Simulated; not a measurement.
**CH₅ (doublet): correlated methods under varied settings at distance C1–H5 along a hydrogen transfer = 1.160 Å**

What do other methods and options give for CH₅ (doublet) at this geometry, and how long do they take?

Computed with an electronic-structure code, Gaussian basis. Level: the settings change from run to run.

7 further runs of the same task are left out: 1 for a mislabelled method, 5 that didn't finish, 1 set aside as unsound or not needed.

### Step 1. The system

The geometry derives from fragments relaxed apart (PBE0/def2-TZVP) and kept rigid, so it is no stationary point. A hydrogen atom is moved between rigid fragments.

6 atoms, charge 0, spin multiplicity 2.

Atoms are counted from 1 here; the program's logs count them from 0.

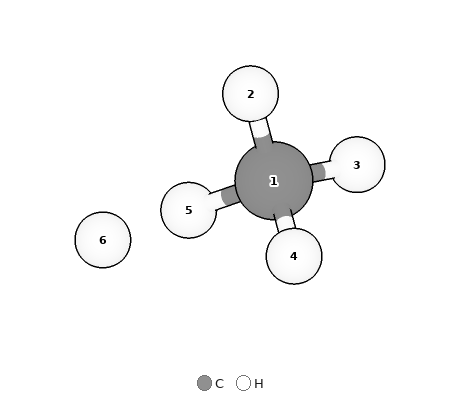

The structure; carbon grey, hydrogen white; atoms are numbered from 1 in the order of the file.

### Step 2. CCSD(T) on UHF/6-31G

Input file in.yaml:

```yaml
crystal:
  periodic: [false, false, false]
  atoms:
    - {symbol: C, position_ang: [-0.141840, 0.000000, 0.000000]}
    - {symbol: H, position_ang: [-0.505046, 1.027301, 0.000000]}
    - {symbol: H, position_ang: [-0.505046, -0.513650, 0.889668]}
    - {symbol: H, position_ang: [-0.505046, -0.513650, -0.889669]}
    - {symbol: H, position_ang: [1.018160, 0.000000, 0.000000]}
    - {symbol: H, position_ang: [2.187160, 0.000000, 0.000000]}
basis:
  gaussian: {orbitals: 6-31G}
magnetization: {spin_polarized: true, initial_magnetization: 1}
correlation: {method: ccsd_t, electrons: outside_noble_gas, diis_vectors: 4}
accuracy: high
```

Launch:

```console
dft run in.yaml --threads 1 --pin off --events-out ev --progress --plain --max-ram 2393MiB
```

Standard output (excerpt; [...] marks lines left out):

```text
Functional definition: HF
  name "HF"
  cite "Fock, Z. Phys. 61, 126 (1930) doi:10.1007/BF01340294"
  parent pbe
[...]
466 factors; integrals over basis functions are off by at most 2.5e-9 eV
[...]
mean field -1106.22303185 eV, -40.6529465954 hartree, gradient 1.7e-8 eV, S^2 0.762338; 1 other end points of the search recorded, 0 dependent functions left out
1 core orbitals not correlated: weight in the atoms' cores, before any rotation towards them, 1.000 or more for the frozen orbitals, at most 0.000 for the correlated occupied ones
reference -1106.22303185 eV, -40.6529465954 hartree; 5, 4 occupied and 13, 14 virtual orbitals, 466 factors
second order -2.76331359 eV of doubles, -0.00000000 eV of singles
cycle   1  -3.13876067 eV  change   -3.8e-1 eV  update   4.4e-2
[...]
cycle  23  -3.32888199 eV  change  -6.7e-10 eV  update  3.7e-10
perturbative correction -0.04921714 eV, -0.0018086966 hartree
Total energy: -1109.60113098 eV, -40.7770894489 hartree
```

It took 0.6 s on 1 thread of Intel Xeon Platinum 8259CL at 2.50GHz, shared host.

From the report: ⟨S²⟩ of the determinant 0.762 (pure doublet: 0.75); correlation -3.3781 eV; T1 0.008; largest double amplitude 0.05.

### Step 3. MRCISD+Q(relaxed)(1,4)/6-31G

Changes to in.yaml since step 2:

```diff
@@ -11,4 +11,3 @@
   gaussian: {orbitals: 6-31G}
-magnetization: {spin_polarized: true, initial_magnetization: 1}
-correlation: {method: ccsd_t, electrons: outside_noble_gas, diis_vectors: 4}
-accuracy: high
+magnetization: {spin_polarized: false, initial_magnetization: 1}
+correlation: {method: fic_mrcisd_q_relaxed, electrons: outside_noble_gas, active_space: {window: {electrons: 1, orbitals: 4}}}
```

The command is unchanged.

Standard output (excerpt; [...] marks lines left out):

```text
Functional definition: HF
  name "HF"
  cite "Fock, Z. Phys. 61, 126 (1930) doi:10.1007/BF01340294"
  parent pbe
[...]
287 factors; integrals over basis functions are off by at most 4.3e-4 eV
[...]
mean field -1106.13293082 eV, -40.6496354439 hartree, gradient 5.4e-6 eV, S^2 0.750000; 0 other end points of the search recorded, 0 dependent functions left out
reference -1106.13293082 eV, -40.6496354439 hartree; 6, 5 occupied and 13, 14 virtual orbitals, 287 factors
state -1106.13293082 eV, -40.6496354439 hartree
contracted CI cycle   1: correlation 0.00000000 eV, 0.0000000000 hartree, residual 1.46e1 eV
contracted CI cycle   2: correlation -3.12395800 eV, -0.1148033391 hartree, residual 2.57e0 eV
contracted CI cycle   3: correlation -3.25419441 eV, -0.1195894389 hartree, residual 6.81e-1 eV
contracted CI cycle   4: correlation -3.26403635 eV, -0.1199511236 hartree, residual 1.71e-1 eV
contracted CI cycle   5: correlation -3.26473497 eV, -0.1199767972 hartree, residual 5.87e-2 eV
contracted CI cycle   6: correlation -3.26481606 eV, -0.1199797771 hartree, residual 1.96e-2 eV
contracted CI cycle   7: correlation -3.26482513 eV, -0.1199801106 hartree, residual 5.33e-3 eV
contracted CI cycle   8: correlation -3.26482584 eV, -0.1199801365 hartree, residual 1.59e-3 eV
contracted CI cycle   9: correlation -3.26482588 eV, -0.1199801382 hartree, residual 4.83e-4 eV
state -1106.13293082 eV, -40.6496354439 hartree; corrected -1109.58864071 eV, -40.7766304397 hartree
WARN: 3 active orbitals are nearly empty or full. The corrections depend on them more than the energy does, and are more stable in an active space without them
Total energy: -1109.58864071 eV, -40.7766304397 hartree
```

It took 0.72 s on 1 thread of Intel Xeon Platinum 8259CL at 2.50GHz, shared host.

From the report: 3 determinants; active occupations 1.00, 0.00, 0.00, 0.00. The report marks this result as in doubt.

### Step 4. CCSD on ROHF/6-31G

Changes to in.yaml since step 3:

```diff
@@ -12,2 +12,3 @@
 magnetization: {spin_polarized: false, initial_magnetization: 1}
-correlation: {method: fic_mrcisd_q_relaxed, electrons: outside_noble_gas, active_space: {window: {electrons: 1, orbitals: 4}}}
+correlation: {method: ccsd, electrons: all, diis_vectors: 12}
+scf: {lower_state_search: off}
```

Same command.

Standard output (excerpt; [...] marks lines left out):

```text
Functional definition: HF
  name "HF"
  cite "Fock, Z. Phys. 61, 126 (1930) doi:10.1007/BF01340294"
  parent pbe
[...]
287 factors; integrals over basis functions are off by at most 4.3e-4 eV
[...]
mean field -1106.13293082 eV, -40.6496354439 hartree, gradient 5.4e-6 eV, S^2 0.750000; 0 other end points of the search recorded, 0 dependent functions left out
reference -1106.13293082 eV, -40.6496354439 hartree; 6, 5 occupied and 13, 14 virtual orbitals, 287 factors
second order -2.83842377 eV of doubles, -0.04256121 eV of singles
cycle   1  -3.25651436 eV  change   -3.7e-1 eV  update   4.5e-2
[...]
cycle   9  -3.44993748 eV  change   -2.7e-6 eV  update   9.1e-6
Total energy: -1109.58286830 eV, -40.7764183079 hartree
Checks for a lower state left out: stability, starts, cluster_reference, orbital_swaps, neighbouring_geometries, increment
```

Run time: 0.36 s. Hardware: 1 thread of Intel Xeon Platinum 8259CL at 2.50GHz, shared host.

From the report: correlation -3.4499 eV; T1 0.016; largest double amplitude 0.05.

### Step 5. CCSD/6-31G*

Changes to in.yaml since step 4:

```diff
@@ -10,5 +10,6 @@
 basis:
-  gaussian: {orbitals: 6-31G}
+  gaussian: {orbitals: "6-31G*"}
 magnetization: {spin_polarized: false, initial_magnetization: 1}
-correlation: {method: ccsd, electrons: all, diis_vectors: 12}
-scf: {lower_state_search: off}
+hamiltonian: {xc: {name: B3LYP}}
+correlation: {method: ccsd, electrons: all}
+output: {forces: true}
```

Same command.

Standard output (excerpt; [...] marks lines left out):

```text
Functional definition: B3LYP
  name "B3LYP"
  cite "Stephens, Devlin, Chabalowski & Frisch, J. Phys. Chem. 98, 11623 (1994) doi:10.1021/j100096a001"
  cite "Becke, Phys. Rev. A 38, 3098 (1988) doi:10.1103/PhysRevA.38.3098"
  cite "Lee, Yang & Parr, Phys. Rev. B 37, 785 (1988) doi:10.1103/PhysRevB.37.785"
  cite "Vosko, Wilk & Nusair, Can. J. Phys. 58, 1200 (1980) doi:10.1139/p80-159"
[...]
302 factors; integrals over basis functions are off by at most 7.5e-4 eV
[...]
mean field -1115.86880716 eV, -41.0074223000 hartree, gradient 1.3e-6 eV, S^2 0.750000; 0 other end points of the search recorded, 0 dependent functions left out
[...]
reference -1106.31829145 eV, -40.6564473215 hartree; 6, 5 occupied and 19, 20 virtual orbitals, 302 factors
second order -4.11129704 eV of doubles, -0.21079825 eV of singles
cycle   1  -4.63776403 eV  change   -3.2e-1 eV  update   4.9e-2
[...]
cycle   9  -4.81407056 eV  change    8.5e-7 eV  update   3.2e-6
[...]
Total energy: -1111.13236201 eV, -40.8333611513 hartree
Atom 0 at    -0.141840     0.000000     0.000000 Å, force     0.317207     0.000017     0.000000 eV/Å
Atom 1 at    -0.505046     1.027301     0.000000 Å, force     0.082519     0.166595    -0.000000 eV/Å
Atom 2 at    -0.505046    -0.513650     0.889668 Å, force     0.082514    -0.083306     0.144286 eV/Å
Atom 3 at    -0.505046    -0.513650    -0.889669 Å, force     0.082514    -0.083306    -0.144286 eV/Å
Atom 4 at     1.018160     0.000000     0.000000 Å, force    -1.739257    -0.000000    -0.000000 eV/Å
Atom 5 at     2.187160     0.000000     0.000000 Å, force     1.174503    -0.000000     0.000000 eV/Å
Dipole moment:    -0.097655    -0.000000    -0.000000 e Å
```

It took 2 s on 1 thread of Intel Xeon Platinum 8259CL at 2.50GHz, shared host.

From the report: correlation -4.8141 eV; T1 0.016; largest double amplitude 0.05. The orbitals are Kohn-Sham ones, so correlation energy and T1 don't compare with those on Hartree-Fock orbitals.

### Step 6. The runs in one table

Where basis and cores are those of an earlier FCI/6-31G run (-1109.6110 eV), and the state is the same kind, the miss against it is given. † marks a result that the program doubts.

```tsv
level	correlated	functions	energy (eV)	from FCI (meV)	time
CCSD(T) on UHF/6-31G	outside noble gas	19	-1109.6011	9.9	0.6 s
MRCISD+Q(relaxed)(1,4)/6-31G †	outside noble gas	19	-1109.5886	22.3	0.72 s
CCSD on ROHF/6-31G	all	19	-1109.5829		0.36 s
CCSD/6-31G* (on B3LYP orbitals)	all	25	-1111.1324		2 s
```

### Step 7. Outcome

| quantity | value |
| --- | --- |
| runs | 4 |
| quickest | CCSD on ROHF/6-31G, 0.36 s |
| slowest | CCSD/6-31G* (on B3LYP orbitals), 2 s |

In words: Total energies in different bases, with other cores or another treatment of relativity can't be set against each other. CCSD/6-31G* (on B3LYP orbitals) took 6 times as long as CCSD on ROHF/6-31G; the jobs differ in more than the method. Among the correlated runs with a miss given, it spans +10 to +22 meV.
